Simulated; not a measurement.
# The band structure of TiNCl

A single layer of TiNCl with a rectangular cell, 5.2 Å from its lowest to its highest nuclei, a = 3.213 Å and b = 3.902 Å in the plane. The plot shows bands calculated with the PBEsol functional and spin–orbit coupling (a plane-wave cutoff of 420 eV and 8 × 6 × 1 k-points). Dots are the computed points. Zero is the top of the valence band.

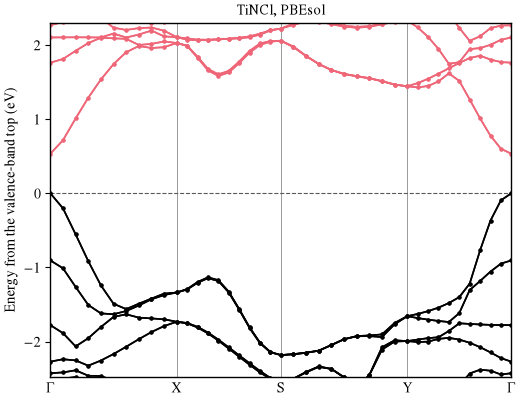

Both band edges lie at Γ on this path. The smallest gap on the path, 0.53 eV, is a vertical one to within 0.01 eV. PBEsol as a rule gives too small a gap, so the measured one is probably larger.

| point | highest filled (eV) | lowest empty (eV) | difference (eV) |
| --- | --- | --- | --- |
| Γ | 0.00 | 0.53 | 0.53 |
| X | −1.34 | 2.03 | 3.37 |
| S | −2.18 | 2.06 | 4.24 |
| Y | −1.66 | 1.44 | 3.10 |

The run (SCF and bands, PBEsol, spin-orbit, TiNCl, 6 atoms, k-mesh 8×6×1, cutoff 420 eV) took 2.7 min on 4 threads of Arm Neoverse N1, shared host.
